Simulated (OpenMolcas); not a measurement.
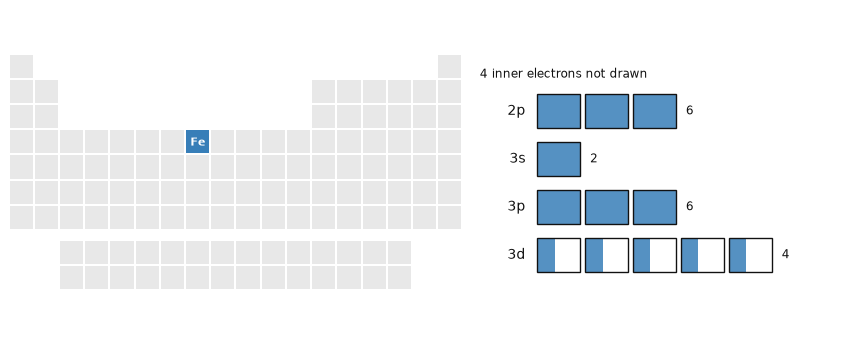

*Left, the place of iron in the periodic table; right, the outer shells of the leading configuration of the lowest level: a box for each of the 2l + 1 orbitals, shaded by the share of the shell that is filled, with the electron count at the right.*

## Multiconfigurational calculation: Fe⁴⁺ (part 1 of 2)

- system: Fe⁴⁺, among 6 point charges of −1.5 e at 2.23 Å, trigonal antiprism (D3d), axial distortion 0.97, whose field is part of the energies.
- method: state-averaged CASSCF, active space 4 electrons in the shell 3d, basis ANO-RCC-VDZP, DKH2 scalar Hamiltonian, spin-orbit coupling by RASSI with atomic mean-field integrals (OpenMolcas)

**The program's output (extracts)**
```
--- SEWARD ---
Basis set label: FE.ANO-RCC...5S4P2D1F.

      Electronic valence basis set:
      ------------------
      Associated Effective Charge  26.000000 au
      Associated Actual Charge     26.000000 au
      Nuclear Model: Point charge

      Shell  nPrim  nBasis  Cartesian Spherical Contaminant
         s      21       5        X
         p      15       4        X
         d      10       2                 X
         f       6       1                 X
                  Relativistic Douglas-Kroll-Hess integrals:
                    - DKH order of Hamiltonian: 2
                    - DKH order of Properties : 0
                  Atomic mean-field integrals
--- RASSCF ---
Wave function specifications:
      -----------------------------

      Number of closed shell electrons          18
      Number of electrons in active shells       4
      Max number of holes in RAS1 space          0
      Max nr of electrons in RAS3 space          0
      Number of inactive orbitals                9
      Number of active orbitals                  5
      Number of secondary orbitals              20
      Spin quantum number                      2.0
      State symmetry                             1
Orbital specifications:
      -----------------------

      Symmetry species                           1   2
                                                ag  au
      Frozen orbitals                            0   0
      Inactive orbitals                          3   6
      Active orbitals                            5   0
      RAS1 orbitals                              0   0
      RAS2 orbitals                              5   0
      RAS3 orbitals                              0   0
      Secondary orbitals                         7  13
      Deleted orbitals                           0   0
      Number of basis functions                 15  19
      Number of CSFs                             5
      Number of root(s) required                 5
      Iter CI   SX   CI       RASSCF       Energy    max ROT     max BLB   max BLB  Level Ln srch  Step   QN
          iter iter root      energy       change     param      element    value   shift minimum  type update
 Nr of preliminary CI iterations:   1
      Total energies have been shifted. Add                -1000.00 au
        1   1    6    0  -275.44838145    0.00E+00   2.31E-01*   6  12 2 -6.51E-01*  0.00   0.00    SX    NO
        2   1    6    0  -276.02355059   -5.75E-01* -2.29E-02    5  11 2  2.37E-01*  0.00   0.00    SX    NO
        3   1    6    0  -276.03933975   -1.58E-02* -2.01E-02    6  12 2 -3.56E-02*  0.00   0.00    SX    NO
        4   1    5    0  -276.04095993   -1.62E-03* -8.41E-03    5  11 2  2.19E-02*  0.00   0.00    SX    NO
        5   1    5    0  -276.04127689   -3.17E-04*  2.69E-03    6  12 2 -9.53E-03*  0.00   0.68    QN   YES
        6   1    4    0  -276.04136410   -8.72E-05* -5.34E-05    6  12 2 -9.21E-05   0.00   1.02    QN   YES
        7   1    3    0  -276.04136412   -2.46E-08* -7.38E-06    6  10 1 -5.76E-06   0.00   1.00    QN   YES
        8   1    3    0  -276.04136412   -4.80E-11  -2.48E-06    6  10 1  2.92E-06   0.00   0.70    QN   YES
      Convergence after  8 iterations
        9   1    3    0  -276.04136412   -1.39E-11  -2.48E-06    5   8 2 -3.70E-08   0.00   0.70    QN   YES
      Natural orbitals and occupation numbers for root  1
      sym 1:   1.000000  -0.000000   1.000000   1.000000   1.000000
      Natural orbitals and occupation numbers for root  2
      sym 1:   1.000000   1.000000   1.000000  -0.000000   1.000000
      Natural orbitals and occupation numbers for root  3
      sym 1:   1.000000   1.000000  -0.000000   1.000000   1.000000
::    RASSCF root number  1 Total energy:  -1276.04412693
::    RASSCF root number  2 Total energy:  -1276.04412692
::    RASSCF root number  3 Total energy:  -1276.04091532
::    RASSCF root number  4 Total energy:  -1276.03882572
::    RASSCF root number  5 Total energy:  -1276.03882571
--- RASSCF ---
Wave function specifications:
      -----------------------------

      Number of closed shell electrons          18
      Number of electrons in active shells       4
      Max number of holes in RAS1 space          0
      Max nr of electrons in RAS3 space          0
      Number of inactive orbitals                9
      Number of active orbitals                  5
      Number of secondary orbitals              20
      Spin quantum number                      1.0
      State symmetry                             1
Orbital specifications:
      -----------------------

      Symmetry species                           1   2
                                                ag  au
      Frozen orbitals                            0   0
      Inactive orbitals                          3   6
      Active orbitals                            5   0
      RAS1 orbitals                              0   0
      RAS2 orbitals                              5   0
      RAS3 orbitals                              0   0
      Secondary orbitals                         7  13
      Deleted orbitals                           0   0
      Number of basis functions                 15  19
      Number of CSFs                            45
      Number of root(s) required                45
      Iter CI   SX   CI       RASSCF       Energy    max ROT     max BLB   max BLB  Level Ln srch  Step   QN
          iter iter root      energy       change     param      element    value   shift minimum  type update
 Nr of preliminary CI iterations:   1
      Total energies have been shifted. Add                -1000.00 au
        1   1    6    0  -275.85461410    0.00E+00   1.31E-02    5  12 1 -1.67E-02*  0.00   0.00    SX    NO
        2   1    5    0  -275.85542247   -8.08E-04* -4.03E-03    6  12 2 -1.36E-02*  0.00   0.00    SX    NO
        3   1    5    0  -275.85552022   -9.78E-05* -1.97E-03    6  12 2  5.07E-03*  0.00   0.00    SX    NO
        4   1    4    0  -275.85553947   -1.92E-05*  8.75E-04    6  12 2 -2.37E-03*  0.00   0.00    SX    NO
        5   1    4    0  -275.85554340   -3.93E-06*  2.72E-04    6  12 2  1.06E-03*  0.00   0.69    QN   YES
        6   1    2    0  -275.85554440   -1.00E-06* -4.54E-07    6  12 2  9.11E-07   0.00   1.00    QN   YES
        7   1    2    0  -275.85554440   -1.36E-12  -1.52E-07    6  10 1  1.61E-07   0.00   0.91    QN   YES
      Convergence after  7 iterations
        8   1    2    0  -275.85554440    2.27E-13  -1.52E-07    5  10 2 -3.47E-08   0.00   0.91    QN   YES
      Natural orbitals and occupation numbers for root  1
      sym 1:   0.985889   0.415958   1.212432   0.400582   0.985139
      Natural orbitals and occupation numbers for root  2
      sym 1:   1.212123   0.400276   0.994648   0.416291   0.976662
      Natural orbitals and occupation numbers for root  3
      sym 1:   0.989488   0.399291   0.989488   0.399291   1.222442
::    RASSCF root number  1 Total energy:  -1275.92334044
::    RASSCF root number  2 Total energy:  -1275.92334044
::    RASSCF root number  3 Total energy:  -1275.92265115
::    RASSCF root number  4 Total energy:  -1275.92177895
::    RASSCF root number  5 Total energy:  -1275.92177895
::    RASSCF root number  6 Total energy:  -1275.91916551
::    RASSCF root number  7 Total energy:  -1275.91916550
::    RASSCF root number  8 Total energy:  -1275.91903099
::    RASSCF root number  9 Total energy:  -1275.91831651
::    RASSCF root number 10 Total energy:  -1275.91831651
::    RASSCF root number 11 Total energy:  -1275.91820018
::    RASSCF root number 12 Total energy:  -1275.90716344
::    RASSCF root number 13 Total energy:  -1275.90716344
::    RASSCF root number 14 Total energy:  -1275.90616698
::    RASSCF root number 15 Total energy:  -1275.90384383
::    RASSCF root number 16 Total energy:  -1275.90234489
::    RASSCF root number 17 Total energy:  -1275.90234489
::    RASSCF root number 18 Total energy:  -1275.90190410
::    RASSCF root number 19 Total energy:  -1275.89945034
::    RASSCF root number 20 Total energy:  -1275.89924441
::    RASSCF root number 21 Total energy:  -1275.89924441
::    RASSCF root number 22 Total energy:  -1275.89104462
::    RASSCF root number 23 Total energy:  -1275.88920155
::    RASSCF root number 24 Total energy:  -1275.88920155
::    RASSCF root number 25 Total energy:  -1275.88919890
::    RASSCF root number 26 Total energy:  -1275.88865220
::    RASSCF root number 27 Total energy:  -1275.88865220
::    RASSCF root number 28 Total energy:  -1275.88570058
::    RASSCF root number 29 Total energy:  -1275.88539683
::    RASSCF root number 30 Total energy:  -1275.88539683
--- RASSCF ---
Wave function specifications:
      -----------------------------

      Number of closed shell electrons          18
      Number of electrons in active shells       4
      Max number of holes in RAS1 space          0
      Max nr of electrons in RAS3 space          0
      Number of inactive orbitals                9
      Number of active orbitals                  5
      Number of secondary orbitals              20
      Spin quantum number                      0.0
      State symmetry                             1
Orbital specifications:
      -----------------------

      Symmetry species                           1   2
                                                ag  au
      Frozen orbitals                            0   0
      Inactive orbitals                          3   6
      Active orbitals                            5   0
      RAS1 orbitals                              0   0
      RAS2 orbitals                              5   0
      RAS3 orbitals                              0   0
      Secondary orbitals                         7  13
      Deleted orbitals                           0   0
      Number of basis functions                 15  19
      Number of CSFs                            50
      Number of root(s) required                50
      Iter CI   SX   CI       RASSCF       Energy    max ROT     max BLB   max BLB  Level Ln srch  Step   QN
          iter iter root      energy       change     param      element    value   shift minimum  type update
 Nr of preliminary CI iterations:   1
      Total energies have been shifted. Add                -1000.00 au
        1   1    5    0  -275.76310667    0.00E+00   6.49E-03    6  15 1  8.11E-03*  0.00   0.00    SX    NO
        2   1    5    0  -275.76331736   -2.11E-04* -1.94E-03    6  12 2 -6.97E-03*  0.00   0.00    SX    NO
        3   1    5    0  -275.76334193   -2.46E-05*  9.51E-04    6  12 2  2.52E-03*  0.00   0.00    SX    NO
        4   1    4    0  -275.76334667   -4.74E-06* -4.17E-04    6  12 2 -1.18E-03*  0.00   0.00    SX    NO
        5   1    4    0  -275.76334762   -9.48E-07*  1.29E-04    6  12 2  5.23E-04*  0.00   0.69    QN   YES
        6   1    2    0  -275.76334786   -2.36E-07*  1.35E-07    2  10 2 -2.43E-07   0.00   1.00    QN   YES
        7   1    1    0  -275.76334786    1.14E-12   4.30E-10    8  10 1  4.28E-08   0.00   0.03    QN   YES
      Convergence after  7 iterations
        8   1    1    0  -275.76334786   -2.05E-12   4.30E-10    8  10 1  4.28E-08   0.00   0.03    QN   YES
      Natural orbitals and occupation numbers for root  1
      sym 1:   0.973158   0.298714   1.276738   0.461057   0.990333
      Natural orbitals and occupation numbers for root  2
      sym 1:   1.208750   0.302099   1.146176   0.457236   0.885739
      Natural orbitals and occupation numbers for root  3
      sym 1:   1.355069   0.211785   1.073401   0.893975   0.465771
::    RASSCF root number  1 Total energy:  -1275.86316601
::    RASSCF root number  2 Total energy:  -1275.86316601
::    RASSCF root number  3 Total energy:  -1275.86286231
::    RASSCF root number  4 Total energy:  -1275.86286231
::    RASSCF root number  5 Total energy:  -1275.86255365
::    RASSCF root number  6 Total energy:  -1275.86145381
::    RASSCF root number  7 Total energy:  -1275.85909818
::    RASSCF root number  8 Total energy:  -1275.85898221
::    RASSCF root number  9 Total energy:  -1275.85820639
::    RASSCF root number 10 Total energy:  -1275.85820639
::    RASSCF root number 11 Total energy:  -1275.85751599
::    RASSCF root number 12 Total energy:  -1275.85751599
::    RASSCF root number 13 Total energy:  -1275.85725257
::    RASSCF root number 14 Total energy:  -1275.85322292
::    RASSCF root number 15 Total energy:  -1275.85254068
::    RASSCF root number 16 Total energy:  -1275.85254067
::    RASSCF root number 17 Total energy:  -1275.84862386
::    RASSCF root number 18 Total energy:  -1275.84862386
::    RASSCF root number 19 Total energy:  -1275.84647515
::    RASSCF root number 20 Total energy:  -1275.84647515
::    RASSCF root number 21 Total energy:  -1275.84617212
::    RASSCF root number 22 Total energy:  -1275.84425025
::    RASSCF root number 23 Total energy:  -1275.81743012
::    RASSCF root number 24 Total energy:  -1275.80564323
::    RASSCF root number 25 Total energy:  -1275.80564323
::    RASSCF root number 26 Total energy:  -1275.80078400
::    RASSCF root number 27 Total energy:  -1275.80078400
::    RASSCF root number 28 Total energy:  -1275.79927772
::    RASSCF root number 29 Total energy:  -1275.76645201
::    RASSCF root number 30 Total energy:  -1275.76627968
```

(Continued in part 2.) Outcome of the run: converged.

Timing: the OpenMolcas run behind this took 28 s of wall time on one thread of Arm Neoverse V1. The command was `OMP_NUM_THREADS=1 MOLCAS_MEM=1689 MOLCAS_PROJECT=a pymolcas a.inp > a.log`. The host was shared, so the time is rough.
